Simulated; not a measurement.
**Polarisability and absorbance of two-dimensional Te2W (model structure)**

Aim: how much light one layer of Te2W (model structure) absorbs, and at which energies. The structure is a model built here, which may or may not match a known phase.

Program: an electronic-structure code. Level of theory: DFT, PBE, plane-wave PAW, default files, scalar-relativistic, independent-particle optical response without local fields. Results are calculated unless marked as measured.

## Step 1: The structure

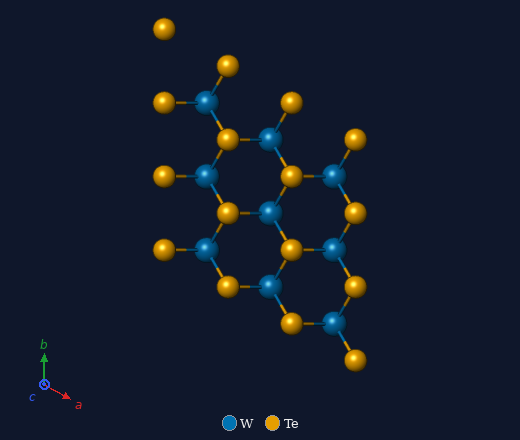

Start, viewed from above; tungsten blue, tellurium orange. 3×3×1 cells are drawn. Bonds to atoms that aren't drawn are left out. Some periodic images of atoms are drawn too.

The cell holds 3 atoms: 1 W and 2 Te. Its edges and angles: a = 3.620 Å, b = 3.620 Å, c = 31.080 Å, α = 90.0°, β = 90.0°, γ = 120.0°. All Mo replaced by W in a single layer of Te2Mo. Vacuum lies along c. The height across the vacuum is the one that the program set for its solve, not the one typed.

As a file:

```cif
data_structure
_symmetry_space_group_name_H-M 'P 1'
_symmetry_Int_Tables_number 1
_cell_length_a 3.6198
_cell_length_b 3.6198
_cell_length_c 31.0798
_cell_angle_alpha 90.000
_cell_angle_beta 90.000
_cell_angle_gamma 120.000
_cell_volume 352.69
loop_
_atom_site_label
_atom_site_type_symbol
_atom_site_fract_x
_atom_site_fract_y
_atom_site_fract_z
_atom_site_occupancy
W1 W 0.66667 0.33333 0.31499 1
Te2 Te 0.00000 0.00000 0.37355 1
Te3 Te 0.00000 0.00000 0.25644 1
```

## Step 2: Relaxation

Spectra hang on bond lengths, so the cell is first brought to its minimum.

This step: DFT, PBE, plane-wave PAW, default files, scalar-relativistic, relaxation.

The input, input.yaml:

```yaml
crystal:
  lattice:
    - [3.61984601, 0.0, 0.0]
    - [-1.80992301, 3.13487861, 0.0]
    - [0.0, 0.0, 19.579974]
  atoms:
    - { symbol: W, position: [0.66666667, 0.33333333, 0.5] }
    - { symbol: Te, position: [0.0, 0.0, 0.59295001] }
    - { symbol: Te, position: [0.0, 0.0, 0.40704999] }
  periodic: [true, true, false]
kpoints:
  mp_grid: { grid: [9, 9, 1] }
scf:
  occupations: { method: fermi_dirac, width: 0.05 }
hamiltonian:
  xc: pbe
  pseudopotentials: { kind: paw }
output:
  forces: true
  stress: true
relax:
  f_tol: 0.02
  max_steps: 50
  cell: {}
```

The run is started by

```
dft run input.yaml --threads 4 --pin off --max-ram 8192MiB --backend cpu --events-out ev --progress --plain --runs-dir out
```

Numbers of over 12 decimals in the logs are rounded to 6 here.

Log:

```text
Warning: crystal.periodic: the lattice vector that does not repeat stood 0.000° off the slab's normal, 19.580 Å along it as the deck builds it. The run solves the slab on a vector along the normal, 31.080 Å long, with every atom where it was (on the deck's vector they left 15.94 Å outside them, and the widest stretch free of ions among them is 1.82 Å). A fractional position that the run reports is one of the run's ce [...]
crystal.periodic: the lattice vector that does not repeat stood 0.000° off the slab's normal, 19.580 Å along it as the deck builds it. The run solves the slab on a vector along the normal, 31.080 Å long, with every atom where it was (on the deck's vector they left 15.94 Å outside them, and the widest stretch free of ions among them is 1.82 Å). A fractional position that the run reports is one of the run's cell, which [...]
Engine: dft, x86_64-unknown-linux-gnu
Pseudopotentials: kind: paw
Pseudopotential: W, paw, valence charge 14, recommended cutoff 420 eV (normal), W.paw
Pseudopotential: Te, paw, valence charge 16, recommended cutoff 420 eV (normal), Te.paw
Functional definition: PBE
  parameter kappa = 0.804
  parameter beta = 0.066725
  exchange = pbe_x(kappa = kappa, mu = beta*pi^2/3)
  correlation = pbe_c(beta = beta)
Crystal: 3 atoms, lattice volume = 352.687 Å³
Basis set: ecut = 420 eV, 6787 PW (Γ), exchange–correlation on 50×50×432 points (8 copies of the dense FFT grid, shifted against one another)
Bands: 28, of which v1, the nominal top of the filled ones, is band 23 counted from 1 (22 counted from 0)
Symmetry: 12 space group operations
Space group: P-6m2 (ITA 187), of the structure as read, at distance tolerance 7.1e-5 Å
k-points: 12 of 81 (time reversal used)
Non-local potential: W, projectors of the file, l = 0: 3, l = 1: 2, l = 2: 2, l = 3: 1
Non-local potential: Te, projectors of the file, l = 0: 2, l = 1: 2, l = 2: 2, l = 3: 2
PAW form: soft (Blöchl's): semilocal exchange-correlation on the pseudo side does not see the compensation charge
PAW one-centre angular grid: W, 590 points (default); XC on 64 Gauss nodes
PAW one-centre angular grid: Te, 590 points (default); XC on 64 Gauss nodes
Initial density: superposition of atomic densities (neutral atoms: chi_scale 0, normalization atom), corrected by the library's trained network
Initial wavefunctions: pseudopotential atomic-orbital guess
Functional: x = pbe(κ = 0.804, μ = 0.219515), c = pbe(β = 0.066725)
SCF iter   1: F=—  HF=-24344.891993 eV  |F-HF|=—  |Δ(HF+E_count)|=         —  Δρ=1.99e-3  dr2=6.29e-3  ethr=1.77e-3  ⟨swp⟩=14.8  Hψ=2441  notcnv=0
preconditioner: auto → Resta (q_TF=auto, 1.943 Å⁻¹)  ε∞=2.3  [insulator: Δε(μ)=0.955 eV  Ē_g=7.267 eV  σ=0.050 eV  W_gap=1.00  n_scr=18 (ndim 8)  ℏωp=8.4 eV  f_vac=0.752  D(μ)=0.00/eV (n_scr^D=0)  ε∞_Penn≈2.3  vacuum switching on, ρ_ref=3.8e-3 e/Å³]
SCF iter   2: F=—  HF=-24344.897882 eV  |F-HF|=—  |Δ(HF+E_count)|=   5.89e-3  Δρ=1.09e-3  dr2=1.89e-3  ethr=1.37e-5  ⟨swp⟩=3.5  Hψ=934  notcnv=0  defer=2
SCF iter   3: F=—  HF=-24344.900590 eV  |F-HF|=—  |Δ(HF+E_count)|=   2.71e-3  Δρ=3.20e-4  dr2=8.22e-4  ethr=4.12e-6  ⟨swp⟩=3.1  Hψ=576  notcnv=0  defer=2
SCF iter   4: F=—  HF=-24344.900488 eV  |F-HF|=—  |Δ(HF+E_count)|=   1.02e-4  Δρ=1.25e-4  dr2=2.18e-4  ethr=1.79e-6  ⟨swp⟩=3.0  Hψ=490  notcnv=0  defer=2
SCF iter   5: F=—  HF=-24344.900464 eV  |F-HF|=—  |Δ(HF+E_count)|=   2.39e-5  Δρ=4.84e-5  dr2=9.58e-6  ethr=4.74e-7  ⟨swp⟩=2.8  Hψ=472  notcnv=0  defer=2
SCF iter   6: F=—  HF=-24344.900554 eV  |F-HF|=—  |Δ(HF+E_count)|=   9.03e-5  Δρ=1.66e-5  dr2=2.11e-6  ethr=2.08e-8  ⟨swp⟩=3.2  Hψ=701  notcnv=0  defer=2
SCF iter   7: F=—  HF=-24344.900555 eV  |F-HF|=—  |Δ(HF+E_count)|=   3.35e-7  Δρ=5.00e-6  dr2=1.30e-7  ethr=4.58e-9  ⟨swp⟩=2.6  Hψ=482  notcnv=0  defer=2
SCF iter   8: F=-24344.900555 eV  HF=-24344.900555 eV  |F-HF|=5.09e-9  |Δ(HF+E_count)|=   6.38e-8  Δρ=6.67e-7  dr2=1.38e-9  ethr=2.17e-10  ⟨swp⟩=7.2  Hψ=1503  notcnv=0
SCF 1 converged in 8 iterations: F = -24344.900555 eV  dr2 = 1.38e-9
  greatest PAW one-centre occupation: 0.999 electrons in one spin orbital (limit 2), on the W atom at site 0 (counted from 0), in its partial waves of l = 0
relax step   1: F+E_penalty+E_count = -24344.90055472 eV  Δ(F+E_penalty+E_count) = +0.000e0 eV  max|allowed force component| = 4.058e-1 eV/Å  Δτ_max = 0.0000 Å  P = -2.464 N/m  Ω = 352.687 Å³  fix = [c, alpha, beta]  reactions: c -0.000 N/m  (8 SCF iters, dr2 threshold 1.00e-7 eV, accepted)
Crystal: 3 atoms, lattice volume = 340.488 Å³
Basis set: ecut = 420 eV, 6565 PW (Γ), exchange–correlation on 50×50×432 points (8 copies of the dense FFT grid, shifted against one another)
Initial density: handed on by an earlier stage of this run
Initial wavefunctions: those handed on with the density
iter 1 solved again at ethr=2.71e-4 eV; its pass at ethr=3.10e-3 eV (dr2=1.24e-1 eV) is discarded
SCF iter   1: F=—  HF=-24344.870339 eV  |F-HF|=—  |Δ(HF+E_count)|=         —  Δρ=3.83e-3  dr2=1.25e-1  ethr=2.71e-4  ⟨swp⟩=2.5  Hψ=2648  notcnv=0
preconditioner: auto → Resta (q_TF=auto, 1.954 Å⁻¹)  ε∞=2.2  [insulator: Δε(μ)=0.892 eV  Ē_g=7.650 eV  σ=0.050 eV  W_gap=1.00  n_scr=18 (ndim 8)  ℏωp=8.5 eV  f_vac=0.754  D(μ)=0.00/eV (n_scr^D=0)  ε∞_Penn≈2.2  vacuum switching on, ρ_ref=4.2e-3 e/Å³]
SCF iter   2: F=—  HF=-24344.871347 eV  |F-HF|=—  |Δ(HF+E_count)|=   1.01e-3  Δρ=3.26e-3  dr2=1.42e-1  ethr=2.71e-4  ⟨swp⟩=4.0  Hψ=627  notcnv=0
SCF iter   3: F=—  HF=-24344.852877 eV  |F-HF|=—  |Δ(HF+E_count)|=   1.85e-2  Δρ=1.03e-3  dr2=2.97e-3  ethr=2.71e-4  ⟨swp⟩=3.4  Hψ=623  notcnv=0  defer=2
SCF iter   4: F=—  HF=-24344.852017 eV  |F-HF|=—  |Δ(HF+E_count)|=   8.60e-4  Δρ=1.69e-4  dr2=1.33e-4  ethr=6.46e-6  ⟨swp⟩=3.3  Hψ=629  notcnv=0  defer=2
SCF iter   5: F=—  HF=-24344.852069 eV  |F-HF|=—  |Δ(HF+E_count)|=   5.21e-5  Δρ=3.83e-5  dr2=4.01e-6  ethr=2.88e-7  ⟨swp⟩=3.3  Hψ=658  notcnv=0  defer=2
SCF iter   6: F=-24344.852072 eV  HF=-24344.852071 eV  |F-HF|=7.02e-8  |Δ(HF+E_count)|=   2.30e-6  Δρ=6.00e-6  dr2=1.33e-7  ethr=6.52e-10  ⟨swp⟩=5.8  Hψ=1975  notcnv=0
SCF 2 converged in 6 iterations: F = -24344.852072 eV  dr2 = 1.33e-7
relax step   2: F+E_penalty+E_count = -24344.85207153 eV  Δ(F+E_penalty+E_count) = +4.848e-2 eV  max|allowed force component| = 1.153e0 eV/Å  Δτ_max = 0.0791 Å  P = +2.423 N/m  Ω = 340.488 Å³  energy of the carried Pulay correction = +5.540e-4 eV  fix = [c, alpha, beta]  (6 SCF iters, dr2 threshold 3.00e-7 eV, rejected (line search))
Crystal: 3 atoms, lattice volume = 345.900 Å³
Basis set: ecut = 420 eV, 6637 PW (Γ), exchange–correlation on 50×50×432 points (8 copies of the dense FFT grid, shifted against one another)
iter 1 solved again at ethr=1.42e-4 eV; its pass at ethr=3.10e-3 eV (dr2=6.54e-2 eV) is discarded
SCF iter   1: F=—  HF=-24344.939089 eV  |F-HF|=—  |Δ(HF+E_count)|=         —  Δρ=2.93e-3  dr2=6.52e-2  ethr=1.42e-4  ⟨swp⟩=2.2  Hψ=2522  notcnv=0
preconditioner: auto → Resta (q_TF=auto, 1.949 Å⁻¹)  ε∞=2.3  [insulator: Δε(μ)=1.028 eV  Ē_g=7.433 eV  σ=0.050 eV  W_gap=1.00  n_scr=18 (ndim 8)  ℏωp=8.5 eV  f_vac=0.749  D(μ)=0.00/eV (n_scr^D=0)  ε∞_Penn≈2.3  vacuum switching on, ρ_ref=4.0e-3 e/Å³]
SCF iter   2: F=—  HF=-24344.940216 eV  |F-HF|=—  |Δ(HF+E_count)|=   1.13e-3  Δρ=2.48e-3  dr2=8.57e-2  ethr=1.42e-4  ⟨swp⟩=3.6  Hψ=599  notcnv=0
SCF iter   3: F=—  HF=-24344.929977 eV  |F-HF|=—  |Δ(HF+E_count)|=   1.02e-2  Δρ=8.98e-4  dr2=2.57e-3  ethr=1.42e-4  ⟨swp⟩=3.0  Hψ=577  notcnv=0
SCF iter   4: F=—  HF=-24344.929415 eV  |F-HF|=—  |Δ(HF+E_count)|=   5.62e-4  Δρ=2.05e-4  dr2=2.20e-4  ethr=5.58e-6  ⟨swp⟩=3.2  Hψ=616  notcnv=0
SCF iter   5: F=—  HF=-24344.929395 eV  |F-HF|=—  |Δ(HF+E_count)|=   2.04e-5  Δρ=4.21e-5  dr2=1.09e-5  ethr=4.78e-7  ⟨swp⟩=3.3  Hψ=663  notcnv=0
SCF iter   6: F=—  HF=-24344.929403 eV  |F-HF|=—  |Δ(HF+E_count)|=   8.71e-6  Δρ=9.54e-6  dr2=5.56e-7  ethr=2.36e-8  ⟨swp⟩=3.0  Hψ=533  notcnv=0
SCF iter   7: F=—  HF=-24344.929482 eV  |F-HF|=—  |Δ(HF+E_count)|=   7.87e-5  Δρ=2.55e-6  dr2=4.83e-8  ethr=1.21e-9  ⟨swp⟩=3.6  Hψ=749  notcnv=0
SCF iter   8: F=—  HF=-24344.929482 eV  |F-HF|=—  |Δ(HF+E_count)|=   8.50e-9  Δρ=5.20e-7  dr2=3.45e-9  ethr=1.05e-10  ⟨swp⟩=3.5  Hψ=641  notcnv=0
SCF iter   9: F=—  HF=-24344.929482 eV  |F-HF|=—  |Δ(HF+E_count)|=   1.72e-9  Δρ=8.26e-8  dr2=2.23e-11  ethr=7.50e-12  ⟨swp⟩=2.8  Hψ=523  notcnv=0
SCF iter  10: F=-24344.929482 eV  HF=-24344.929482 eV  |F-HF|=3.64e-12  |Δ(HF+E_count)|=  5.38e-10  Δρ=2.57e-8  dr2=3.64e-12  ethr=1.00e-12  ⟨swp⟩=11.2  Hψ=2397  notcnv=0
SCF 3 converged in 10 iterations: F = -24344.929482 eV  dr2 = 3.64e-12
relax step   3: F+E_penalty+E_count = -24344.92948197 eV  Δ(F+E_penalty+E_count) = -2.893e-2 eV  max|allowed force component| = 7.694e-2 eV/Å  Δτ_max = 0.0111 Å  P = -0.913 N/m  Ω = 345.900 Å³  energy of the carried Pulay correction = +3.058e-4 eV  fix = [c, alpha, beta]  reactions: c -0.000 N/m  (10 SCF iters, accepted)
[...]
relax step   4: F+E_penalty+E_count = -24344.93394973 eV  Δ(F+E_penalty+E_count) = -4.468e-3 eV  max|allowed force component| = 2.028e-2 eV/Å  Δτ_max = 0.0086 Å  P = +0.123 N/m  Ω = 339.683 Å³  energy of the carried Pulay correction = +5.912e-4 eV  fix = [c, alpha, beta]  reactions: c +0.000 N/m  (6 SCF iters, dr2 threshold 3.00e-7 eV, accepted)
[...]
relax step   5: F+E_penalty+E_count = -24344.93410185 eV  Δ(F+E_penalty+E_count) = -1.521e-4 eV  max|allowed force component| = 4.768e-3 eV/Å  Δτ_max = 0.0041 Å  P = +0.003 N/m  Ω = 340.799 Å³  energy of the carried Pulay correction = +5.396e-4 eV  fix = [c, alpha, beta]  reactions: c +0.000 N/m  (6 SCF iters, dr2 threshold 2.57e-8 eV, accepted)
Basis set: ecut = 420 eV, 6565 PW (Γ), exchange–correlation on 48×48×432 points (8 copies of the dense FFT grid, shifted against one another)
Initial wavefunctions: pseudopotential atomic-orbital guess (no wavefunctions were taken with the density)
iter 1 solved again at ethr=6.09e-8 eV; its pass at ethr=3.10e-3 eV (dr2=2.80e-5 eV) is discarded
SCF iter   1: F=—  HF=-24344.933460 eV  |F-HF|=—  |Δ(HF+E_count)|=         —  Δρ=2.40e-5  dr2=2.78e-7  ethr=6.09e-8  ⟨swp⟩=7.1  Hψ=4090  notcnv=0
preconditioner: auto → Resta (q_TF=auto, 1.954 Å⁻¹)  ε∞=2.3  [insulator: Δε(μ)=1.061 eV  Ē_g=7.463 eV  σ=0.050 eV  W_gap=1.00  n_scr=18 (ndim 8)  ℏωp=8.5 eV  f_vac=0.749  D(μ)=0.00/eV (n_scr^D=0)  ε∞_Penn≈2.3  vacuum switching on, ρ_ref=4.0e-3 e/Å³]
SCF iter   2: F=—  HF=-24344.933555 eV  |F-HF|=—  |Δ(HF+E_count)|=   9.46e-5  Δρ=1.20e-5  dr2=7.91e-8  ethr=6.05e-10  ⟨swp⟩=4.2  Hψ=917  notcnv=0
SCF iter   3: F=—  HF=-24344.933555 eV  |F-HF|=—  |Δ(HF+E_count)|=   9.61e-8  Δρ=3.81e-6  dr2=1.41e-7  ethr=1.72e-10  ⟨swp⟩=2.9  Hψ=668  notcnv=0
SCF iter   4: F=—  HF=-24344.933555 eV  |F-HF|=—  |Δ(HF+E_count)|=   1.58e-8  Δρ=1.58e-6  dr2=5.62e-9  ethr=1.72e-10  ⟨swp⟩=3.1  Hψ=518  notcnv=0
SCF iter   5: F=—  HF=-24344.933555 eV  |F-HF|=—  |Δ(HF+E_count)|=   1.82e-9  Δρ=3.19e-7  dr2=1.16e-10  ethr=1.22e-11  ⟨swp⟩=3.4  Hψ=614  notcnv=0
SCF iter   6: F=—  HF=-24344.933555 eV  |F-HF|=—  |Δ(HF+E_count)|=  3.78e-10  Δρ=5.70e-8  dr2=2.30e-11  ethr=1.00e-12  ⟨swp⟩=2.8  Hψ=541  notcnv=0
SCF iter   7: F=-24344.933555 eV  HF=-24344.933555 eV  |F-HF|=1.46e-10  |Δ(HF+E_count)|=  2.91e-11  Δρ=1.43e-8  dr2=1.81e-12  ethr=1.00e-12  ⟨swp⟩=9.8  Hψ=2006  notcnv=0
SCF 6 converged in 7 iterations: F = -24344.933555 eV  dr2 = 1.81e-12
relax step   6: F+E_penalty+E_count = -24344.93355463 eV  Δ(F+E_penalty+E_count) = +5.472e-4 eV  max|allowed force component| = 4.868e-3 eV/Å  Δτ_max = 0.0000 Å  P = +0.003 N/m  Ω = 340.799 Å³  fix = [c, alpha, beta]  reactions: c +0.000 N/m  stress off target by 2.93e-3 N/m on what of the cell is left free  SCF on the basis re-selected at this cell (its energy is not comparable with the rows above)  (7 SCF iters)
basis re-selected at this cell: Δ(F+E_penalty+E_count) = +5.472e-4 eV, ΔP = -0.000 N/m vs the last step (what re-selecting the basis moved, of the pressure what is left beyond the Pulay correction that the steps carried, after the strain that the cell walked since its last selection, with what the two solves' SCF thresholds leave and, on support functions, any second-order correction that the steps lacked; it is no measure of the basis error at this ecutwfc). The dense FFT grid was sized anew with the basis: this SCF ran on 24×24×216 points, the steps before it on 25×25×216, so part of this shift can come from that change (see relax.cell in the input reference). [rest of the remark cut]
SCF converged after 7 iterations
Free energy (F): -24344.933555 eV
Harris-Foulkes:  -24344.933555 eV  (|F-HF|=1.46e-10)
Internal energy: -24344.933553 eV  (E = F + TS)
E sigma→0 (E₀):  -24344.933554 eV
Entropy (-TS):   -0.000001 eV (-0.000 meV/atom)
Fermi energy:    -4.149693 eV
--- Per-component energies (eV) ---
  E_band       = -1405.611882
  E_kinetic    = 811.696000
  E_local      = -106616.580310  (includes V_loc(G=0)·N_el)
  E_nonlocal   = -618.345239
  E_hartree    = 53175.569965
  E_xc         = -515.124994
  E_vxc        = -446.634135  (∫ρ·V_xc dr)
  E_paw        = -17888.442944  (= ΣΔE_a)
  E_vpaw       = -886.887598  (= ΣTr[D̂ρ^β])
  E_aug_tail   = -0.000422  (compensation charges beyond the density's cutoff)
  E_ewald      = 47306.294390
  E_smearing   = -0.000001  (= −TS)
  E_closure    = -0.000000  (closes the sum)
  Σ components = -24344.933555   (vs F -24344.933555, Δ=0.00e0)
--- Forces (eV/Å), atoms counted from 1 ---
  atom   1  W      0.00000000     0.00000000    -0.00000000
  atom   2  Te    -0.00000000    -0.00000000     0.00486795
  atom   3  Te    -0.00000000    -0.00000000    -0.00486795
  max |Σ_I F_I| component: 1.16e-17 eV/Å
--- 2D stress c σ (N/m, compression-positive) ---
        0.002927       0.000000      -0.000000
        0.000000       0.002927      -0.000000
       -0.000000      -0.000000       0.000000
  P = ½ c Tr σ = 0.0029 N/m
--- Relaxed structure (5 steps of the walk, 4 accepted, 1 SCFs on fresh bases) ---
  F+E_penalty+E_count = -24344.93355463 eV   max|allowed force component| = 4.868e-3 eV/Å   (the final SCF, on the basis selected at the relaxed cell)
  cell:  # Å, volume = 340.7989 Å³
    - [3.558315, 2.8376819495417877e-9, 0]
    - [-1.779158, 3.081591, 0]
    - [0, 0, 31.079835]
  atoms:
    - { symbol: W, position: [0.666667, 0.333333, 0.314995] }
    - { symbol: Te, position: [-8.631744805675922e-17, 6.167905696954367e-17, 0.373343] }
    - { symbol: Te, position: [-8.638391137533067e-17, 6.167905696960488e-17, 0.256646] }
```

Wall time 18 s (4 threads of Intel Xeon Platinum 8488C (Sapphire Rapids), shared host); peak memory 0.72 GiB.

With the open boundary the program solves in a cell lengthened to 31.1 Å along the normal; volumes below are of that cell.

Step by step:

| step | energy less that of the first step (eV) | largest force component (eV/Å) | volume (Å³) |
| --- | --- | --- | --- |
| 1 | 0.0000 | 0.4058 | 352.69 |
| 2 | 0.0485 | 1.1527 | 340.49 |
| 3 | -0.0289 | 0.0769 | 345.90 |
| 4 | -0.0334 | 0.0203 | 339.68 |
| 5 | -0.0335 | 0.0048 | 340.80 |
| 6* | -0.0330 | 0.0049 | 340.80 |

Relaxation steps marked * repeat the geometry before them on a plane-wave basis chosen anew for their cell, so energy and pressure can jump there. Relaxation step 2 was tried and not accepted.

Forces are held to the 12 operations that the run works with; a distortion that breaks them can't arise in this run.

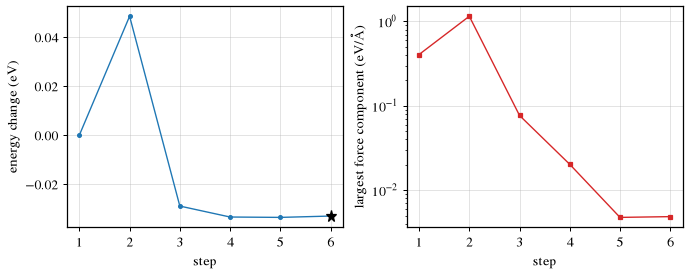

Energy and largest force along the relaxation. Stars mark steps on a basis chosen anew.

| cell as run | before | after | change |
| --- | --- | --- | --- |
| a (Å) | 3.620 | 3.558 | -1.7 % |
| b (Å) | 3.620 | 3.558 | -1.7 % |

The relaxed structure:

```
W Te
1.0
     3.55832    0.00000    0.00000
    -1.77916    3.08159    0.00000
     0.00000    0.00000   31.07984
W Te
1 2
Direct
  0.66667 0.33333 0.31499
  0.00000 0.00000 0.37334
  0.00000 0.00000 0.25665
```

The relaxation ends with a largest force component of 0.0049 eV/Å.

[end of part 1 of 2]

[Logs are printed without paths, hosts, clocks, repeated set-up lines and the standing remarks that a program may print on its own settings, such as how far it seeks lower states.]

[Hosts, paths, dates, database ids (printed as entryN), source tags and the programs' standing remarks are cut or masked in the printed files.]
